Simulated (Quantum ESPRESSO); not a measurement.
## ZnS: heat capacity C_V against temperature, fitted and tested on a withheld row

The database entry behind the starting cell differs from later determinations by our own check (about 0.1 % short), so it need not match the best structure at ambient conditions.

System: ZnS, 1 Zn and 1 S in the cell, space group F-43m. Cell as run: a = 3.746, b = 3.746, c = 3.746 Å, angles 60.0, 60.0, 60.0°, 2 atoms. From the study “ZnS (F-43m): phonons by linear response”.

Method: DFT LDA, scalar-relativistic, plane waves, PseudoDojo norm-conserving pseudopotentials (Quantum ESPRESSO 7.5). Settings shared by all rows: cutoff 92 Ry, 10×10×10 k-mesh, fixed occupations, 2×2×2 q-mesh, acoustic sum rule “simple”, DOS mesh 15×15×15. These are harmonic frequencies at zero temperature: anharmonic shifts and linewidths and thermal expansion are left out. The q mesh stands for a supercell only 7.5 Å across, so branches between the solved wavevectors are rough.

Harmonic thermodynamic functions per atom, summed over the density of states scaled to three modes an atom; melting is ignored.

The table, with one value held back:

```tsv
temperature (K)	heat capacity C_V (J/mol-atom/K)
0	0.00
50	5.83
100	12.43
200	19.80
300	22.37
400	23.43
500	23.96
600	24.25
700	24.43
800	24.55
900	24.63
1000	?
```

**Question.** Fit the rows given and predict the heat capacity C_V at temperature = 1000 K.

**Law.** At high temperature the harmonic heat capacity approaches 3R as C_V = 3R (1 − Θ²/20T² + b/T⁴), a parabola in 1/T², with Θ the second-moment Debye temperature. Only rows above 0.85 × 3R are used. In symbols, C_V = c0 + c1 w + c2 w², w = 10⁴/T², with heat capacity C_V in J/mol-atom/K.

**Fit.** Least squares on 7 rows gives c0 = 24.9417, c1 = -25.4511 and c2 = 20.7275.

```tsv
temperature (K)	w	computed	fit	computed − fit
300	0.11111	22.37	22.370	0.000
400	0.0625	23.43	23.432	-0.002
500	0.04	23.96	23.957	0.003
600	0.027778	24.25	24.251	-0.001
700	0.020408	24.43	24.431	-0.001
800	0.015625	24.55	24.549	0.001
900	0.012346	24.63	24.631	-0.001
```

The intercept, 24.94, stands against 3R = 24.94 J/(mol K). From the linear term, Θ = √(−20 × 10⁴ c1 / c0) = 452 K.

**Prediction.** At temperature = 1000 K, w = 0.01, so the law predicts 24.689 J/mol-atom/K. The computed value is 24.69 J/mol-atom/K, within one unit of its last digit of the prediction. The row lies beyond the fitted rows, so this is an extrapolation. The miss is of the size of the rounding of the printed values.

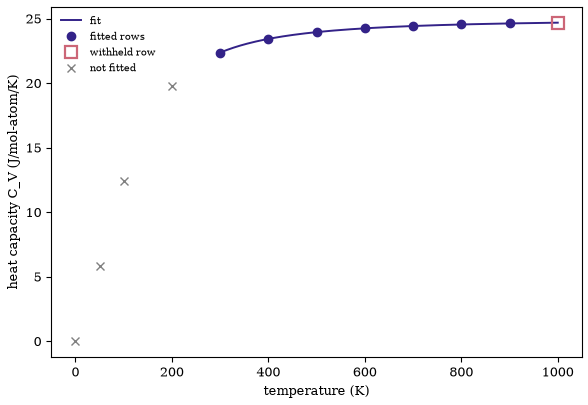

The rows, the fitted law and the withheld row.

Wall times in the study that this comes from, which may hold more runs than are used here (LDA, ZnS, 2 atoms, k-mesh 10×10×10, cutoff 92 Ry), on shared hosts:

| program | run | q-mesh | hardware | wall time |
| --- | --- | --- | --- | --- |
| Quantum ESPRESSO's pw.x | SCF | – | 4 MPI ranks of Intel Xeon Platinum 8375C at 2.90GHz (Ice Lake) | 12 s |
| Quantum ESPRESSO's ph.x | phonons by linear response | 2×2×2 | 4 MPI ranks of Intel Xeon Platinum 8375C at 2.90GHz (Ice Lake) | 28 min |
| Quantum ESPRESSO's matdyn.x | phonon density of states | 2×2×2 | 1 thread of Intel Xeon Platinum 8375C at 2.90GHz (Ice Lake) | 3.4 s |

Each time is that of one step. Some steps read the files of earlier runs, which need not all be listed here.

[Host names and launcher messages were left out of these logs when they were recorded.]

[Logs are printed without paths, hosts, clocks, repeated set-up lines and the standing remarks that a program may print on its own settings, such as how far it seeks lower states.]

[Hosts, paths, dates, database ids (printed as entryN), source tags and the programs' standing remarks are cut or masked in the printed files.]
